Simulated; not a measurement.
# Ni3Ge: a closer look at a trial structure, part 3 of 4

Aim: for this structure of Ni3Ge, compute bands, density of states and charges, tighten the relaxation, compute its phonons and see how the gap depends on the level of theory.

DFT PBE, scalar-relativistic, plane waves, PAW.

## 4. Force constants and dispersion

The input, input.yaml:

```yaml
crystal:
  lattice:
    - [3.5804304969, 0.0, 0.0]
    - [0.0, 3.5804304969, 0.0]
    - [0.0, 0.0, 3.5804304969]
  atoms:
    - { symbol: Ni, position: [0.5, 0.0, 0.5] }
    - { symbol: Ni, position: [0.0, 0.5, 0.5] }
    - { symbol: Ni, position: [0.5, 0.5, 0.0] }
    - { symbol: Ge, position: [0.0, 0.0, 0.0] }
basis:
  ecutwfc: 420
kpoints:
  mp_grid: { grid: [14, 14, 14] }
hamiltonian:
  xc: pbe
scf:
  occupations: { method: fermi_dirac, width: 0.15 }
output:
  eigenvalues: true
phonons:
  method: dfpt
  eigenvectors: true
  qmesh: [2, 2, 2]
  temperatures: { t_max: 1000, t_step: 100 }
  qpath:
    path:
      - [[0.0, 0.0, 0.0], [0.0, 0.5, 0.0], [0.5, 0.5, 0.0], [0.0, 0.0, 0.0], [0.5, 0.5, 0.5], [0.0, 0.5, 0.0]]
      - [[0.5, 0.5, 0.5], [0.5, 0.5, 0.0]]
    npoints: 8
```

The run is started by

```console
$ dft run input.yaml --threads 1 --pin off --max-ram 2560MiB --backend cpu --events-out ev --progress --plain --runs-dir out
```

Output:

```text
Warning: RAYON_NUM_THREADS=1 ignored (pool sized by the plan → 1); use --threads N
Engine: dft, aarch64-unknown-linux-gnu
Pseudopotentials: kind: paw
Pseudopotential: Ni, paw, valence charge 18, recommended cutoff 420 eV (normal), Ni.paw
Pseudopotential: Ge, paw, valence charge 14, recommended cutoff 420 eV (normal), Ge.paw
Functional definition: PBE
  parameter kappa = 0.804
  parameter beta = 0.06672455060314922
  exchange = pbe_x(kappa = kappa, mu = beta*pi^2/3)
  correlation = pbe_c(beta = beta)
Crystal: 4 atoms, lattice volume = 45.899 Å³
Basis set: ecut = 420 eV, 895 PW (Γ), exchange–correlation on 48×48×48 points (8 copies of the dense FFT grid, shifted against one another)
Bands: 41, of which v1, the nominal top of the filled ones, is band 34 counted from 1 (33 counted from 0)
Symmetry: 48 space group operations
k-points: 120 of 2744
Non-local potential: Ni, projectors of the file, l = 0: 3, l = 1: 2, l = 2: 3, l = 3: 1
Non-local potential: Ge, projectors of the file, l = 0: 2, l = 1: 2, l = 2: 3, l = 3: 1
PAW form: soft (Blöchl's): semilocal exchange-correlation on the pseudo side does not see the compensation charge
PAW one-centre angular grid: Ni, 590 points (default); XC on 64 Gauss nodes
PAW one-centre angular grid: Ge, 590 points (default); XC on 64 Gauss nodes
Initial density: superposition of atomic densities (neutral atoms: chi_scale 0, normalization atom), corrected by the library's trained network
Initial wavefunctions: pseudopotential atomic-orbital guess
Functional: x = pbe(κ = 0.804, μ = 0.2195149727645171), c = pbe(β = 0.06672455060314922)
SCF iter   1: F=—  HF=-21815.367221 eV  |F-HF|=—  |Δ(HF+E_count)|=         —  Δρ=2.78e-3  dr2=3.52e-3  ethr=1.77e-3  ⟨swp⟩=5.4  Hψ=15600  notcnv=0  defer=9
preconditioner: auto → Kerker (q_TF=auto, 2.913 Å⁻¹)  [metal: Δε(μ)=0.004 eV  Ē_g=12.988 eV  σ=0.150 eV  W_gap=0.01  n_scr=18 (ndim 8)  ℏωp=36.4 eV  f_vac=0.000  D(μ)=2.23/eV (n_scr^D=18)]
SCF iter   2: F=—  HF=-21815.367134 eV  |F-HF|=—  |Δ(HF+E_count)|=   8.66e-5  Δρ=1.49e-3  dr2=1.38e-3  ethr=5.18e-6  ⟨swp⟩=2.0  Hψ=9874  notcnv=0  defer=9
SCF iter   3: F=—  HF=-21815.366933 eV  |F-HF|=—  |Δ(HF+E_count)|=   2.01e-4  Δρ=7.95e-4  dr2=3.64e-4  ethr=2.03e-6  ⟨swp⟩=2.5  Hψ=7004  notcnv=0  defer=9
SCF iter   4: F=—  HF=-21815.366849 eV  |F-HF|=—  |Δ(HF+E_count)|=   8.43e-5  Δρ=1.98e-4  dr2=2.41e-5  ethr=5.36e-7  ⟨swp⟩=2.6  Hψ=7338  notcnv=0  defer=9
SCF iter   5: F=—  HF=-21815.366841 eV  |F-HF|=—  |Δ(HF+E_count)|=   8.55e-6  Δρ=6.50e-5  dr2=1.05e-6  ethr=3.55e-8  ⟨swp⟩=2.0  Hψ=6841  notcnv=0  defer=9
SCF iter   6: F=—  HF=-21815.366839 eV  |F-HF|=—  |Δ(HF+E_count)|=   1.13e-6  Δρ=2.54e-5  dr2=1.77e-7  ethr=1.55e-9  ⟨swp⟩=2.0  Hψ=7895  notcnv=0  defer=9
SCF iter   7: F=—  HF=-21815.366839 eV  |F-HF|=—  |Δ(HF+E_count)|=   1.16e-7  Δρ=7.51e-6  dr2=2.70e-8  ethr=2.60e-10  ⟨swp⟩=2.0  Hψ=7568  notcnv=0  defer=9
SCF iter   8: F=—  HF=-21815.366839 eV  |F-HF|=—  |Δ(HF+E_count)|=   6.72e-9  Δρ=1.88e-6  dr2=1.72e-9  ethr=3.97e-11  ⟨swp⟩=2.0  Hψ=6900  notcnv=0  defer=9
SCF iter   9: F=—  HF=-21815.366839 eV  |F-HF|=—  |Δ(HF+E_count)|=  2.91e-10  Δρ=5.44e-7  dr2=8.88e-11  ethr=2.52e-12  ⟨swp⟩=2.0  Hψ=7712  notcnv=0  defer=9
SCF iter  10: F=-21815.366839 eV  HF=-21815.366839 eV  |F-HF|=7.28e-12  |Δ(HF+E_count)|=  1.46e-11  Δρ=1.08e-7  dr2=3.22e-12  ethr=1.00e-12  ⟨swp⟩=6.7  Hψ=23599  notcnv=0
SCF 1 converged in 10 iterations: F = -21815.366839 eV  dr2 = 3.22e-12
Initial density: read from a saved state, or passed on in memory by an earlier SCF of this step, an earlier step, the calling program or the single point that the run made first
[... 2 lines left out ...]
eigensolver tolerance schedule: the retry pair's looser diagonalisation over-reported the residual by 270370.72 of it (diagonalisation noise at an unbounded share of the residual, at the tolerance the schedule requests for it); recorded, not acted on — ethr = c·dr2/N_el stays at c = 1.0e-1
preconditioner: auto → Kerker (q_TF=auto, 2.913 Å⁻¹)  [metal: Δε(μ)=0.024 eV  Ē_g=12.993 eV  σ=0.150 eV  W_gap=0.04  n_scr=18 (ndim 8)  ℏωp=36.4 eV  f_vac=0.000  D(μ)=2.26/eV (n_scr^D=18)]
SCF iter   2: F=—  HF=-21815.366839 eV  |F-HF|=—  |Δ(HF+E_count)|=   5.68e-7  Δρ=3.09e-7  dr2=2.10e-11  ethr=1.00e-12  ⟨swp⟩=3.2  Hψ=12275  notcnv=0
iter 3 did not close the SCF: its close was put off for the readings that it lacked (scf_convergence_deferred on its scf_iter line)
SCF iter   3: F=-21815.366839 eV  HF=-21815.366839 eV  |F-HF|=3.64e-12  |Δ(HF+E_count)|=  3.64e-12  Δρ=1.43e-7  dr2=4.40e-12  ethr=1.00e-12  ⟨swp⟩=1.0  Hψ=4920  notcnv=0
iter 4 did not close the SCF: its close was put off for the readings that it lacked (scf_convergence_deferred on its scf_iter line)
SCF iter   4: F=-21815.366839 eV  HF=-21815.366839 eV  |F-HF|=3.64e-12  |Δ(HF+E_count)|=    0.00e0  Δρ=6.42e-8  dr2=1.16e-12  ethr=1.00e-12  ⟨swp⟩=1.0  Hψ=4920  notcnv=0
iter 5 did not close the SCF: its close was put off for the readings that it lacked (scf_convergence_deferred on its scf_iter line)
SCF iter   5: F=-21815.366839 eV  HF=-21815.366839 eV  |F-HF|=0.00e0  |Δ(HF+E_count)|=  3.64e-12  Δρ=1.30e-8  dr2=5.83e-14  ethr=1.00e-12  ⟨swp⟩=1.0  Hψ=4920  notcnv=0
iter 6 did not close the SCF: its close was put off for the readings that it lacked (scf_convergence_deferred on its scf_iter line)
SCF iter   6: F=-21815.366839 eV  HF=-21815.366839 eV  |F-HF|=7.28e-12  |Δ(HF+E_count)|=  7.28e-12  Δρ=3.57e-9  dr2=3.97e-15  ethr=1.00e-12  ⟨swp⟩=1.0  Hψ=4920  notcnv=0
SCF iter   7: F=-21815.366839 eV  HF=-21815.366839 eV  |F-HF|=7.28e-12  |Δ(HF+E_count)|=  7.28e-12  Δρ=7.86e-10  dr2=2.17e-16  ethr=1.00e-12  ⟨swp⟩=1.1  Hψ=10364  notcnv=0
SCF 2 converged in 7 iterations: F = -21815.366839 eV  dr2 = 2.17e-16
phonons: the bands overlap, so this run is a metal and interpolates without the dipole-dipole term. If the crystal is really an insulator or semiconductor, its LO-TO splitting is missing
NSCF: frozen V_eff on 120 k-points
WARN: eigensolver did not converge (k=110): 1 band(s) unlocked after 20 sweeps at ethr=1.38e-12 eV (storage-precision floor; scheduled 1.00e-12 eV) (lowest unlocked band 40, counted from 0; max residual 1.11e-5 eV among the unlocked bands, 1.11e-5 eV over every band; other slots of this pass that fall short are told together in one closing line; warning suppressed until the next SCF loop or pass starts)
WARN: eigensolver did not converge in 5 slots of this pass, the one above among them; of largest residual over every band (k=117): 1 band(s) unlocked (lowest unlocked band 40, counted from 0; max residual 4.45e-5 eV among the unlocked bands, 4.45e-5 eV over every band); of lowest unlocked band (k=110): band 40
NSCF: frozen V_eff on 512 k-points
DFPT response loops at q = (0, 0, 0) (fractional): preconditioner auto → Kerker (q_TF=auto, 2.913 Å⁻¹) (partly filled bands, converged f_vac=0.000); β = 1.00, the filter's whole step (`scf.mixing.beta` (0.50) is not read by the response loops under this deck's `scf.mixing.preconditioner`; to damp them name `kerker` or `kerker_dos`, under which they read `scf.mixing.beta`, and type it under 1.00, their step now; both keys bind the ground state too); Broyden in place of MSR1
the response loops of the zone centre start from zero, take more passes and end by a threshold: the memory limit or budget leaves too little room for the subspace of the ground state's own states beside the solves, or none could be made (phonons.method)
NSCF: frozen V_eff on 1024 k-points
DFPT response loops at q = (0, 0, -0.5) (fractional): mixed as the last ones told, above
phonons.qmesh, q = [0.0000, 0.0000, -0.5000]: its response loops start from zero, take more passes and end by a threshold: the memory limit or budget leaves too little room for the subspace of the ground state's own states beside the solves, or none could be made (phonons.method)
NSCF: frozen V_eff on 1024 k-points
DFPT response loops at q = (0, -0.5, -0.5) (fractional): mixed as the last ones told, above
phonons.qmesh, q = [0.0000, -0.5000, -0.5000]: its response loops start from zero, take more passes and end by a threshold: the memory limit or budget leaves too little room for the subspace of the ground state's own states beside the solves, or none could be made (phonons.method)
```

Run time: 46 min. Hardware: 1 thread of Arm Neoverse V2, shared host.

Time ran out before the run ended; nothing from it is used below.

## 5. Zone-centre modes

input.yaml, as its differences from that of step 4:

```diff
@@ -23,8 +23 @@
   eigenvectors: true
-  qmesh: [2, 2, 2]
-  temperatures: { t_max: 1000, t_step: 100 }
-  qpath:
-    path:
-      - [[0.0, 0.0, 0.0], [0.0, 0.5, 0.0], [0.5, 0.5, 0.0], [0.0, 0.0, 0.0], [0.5, 0.5, 0.5], [0.0, 0.5, 0.0]]
-      - [[0.5, 0.5, 0.5], [0.5, 0.5, 0.0]]
-    npoints: 8
```

The run is started by

```console
$ dft run input.yaml --threads 1 --pin off --max-ram 2560MiB --backend cpu --events-out ev --progress --plain --runs-dir out
```

Output, shortened:

```text
Warning: RAYON_NUM_THREADS=1 ignored (pool sized by the plan → 1); use --threads N
zone centre: on kpoints.mp_grid the ground state, and the responses unless they are solved on pairs of k-points, stand on 512 of the mesh's 2744 k-points, reduced under 8 symmetry operations, with k and −k counted as one. Each operation leaves every solved displacement unchanged or reverses it
[...]
Pseudopotentials: kind: paw
[...]
  k mesh reduced under 8 symmetry operations, with k and −k counted as one. Each operation leaves every solved displacement unchanged or reverses it
  ASR residual: 6.492e-4 → 0.000e0 eV/Å²; symmetrization residual: 1.742e-5 eV/Å²
  ASR residual per site (eV/Å²): 6.49e-4 6.49e-4 6.49e-4 2.69e-5
  Γ frequencies (cm⁻¹): 0.00 0.00 0.00 161.03 161.03 161.03 180.35 180.35 180.35 278.42 278.42 278.42
  non-analytic LO–TO correction: not included (Born effective charges unavailable; polar crystals: no LO–TO splitting at Γ)
```

Wall time 9.4 min (1 thread of Arm Neoverse V2, shared host); peak memory 2.3 GiB.

The optical modes at Γ, the three translations left out (i: imaginary):

```tsv
cm⁻¹	modes
161	3
180	3
278	3
```

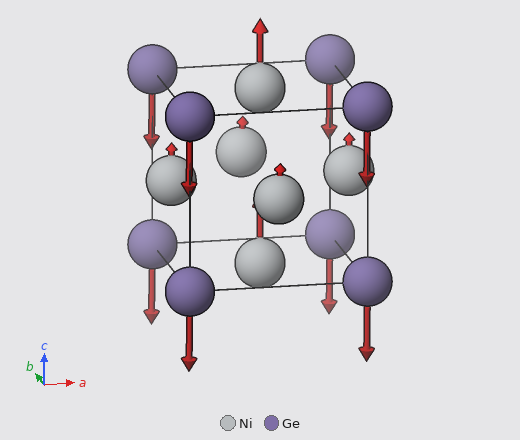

Displacements in the lowest optical mode (161 cm⁻¹), as red arrows in proportion to each atom's move. It is one member of a degenerate level, so its direction within the level is arbitrary.

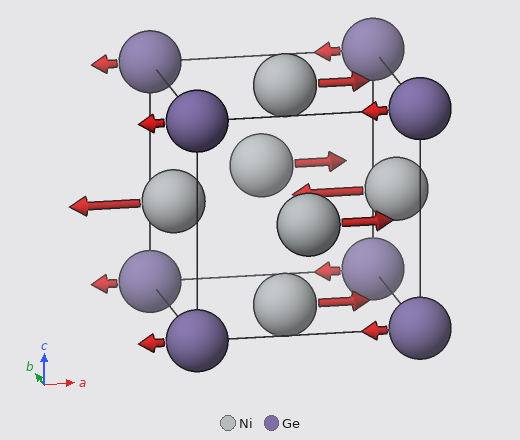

Displacements in the highest mode (278 cm⁻¹), as red arrows in proportion to each atom's move. It is one member of a degenerate level, so its direction within the level is arbitrary.

(Continued in part 4 of 4.)
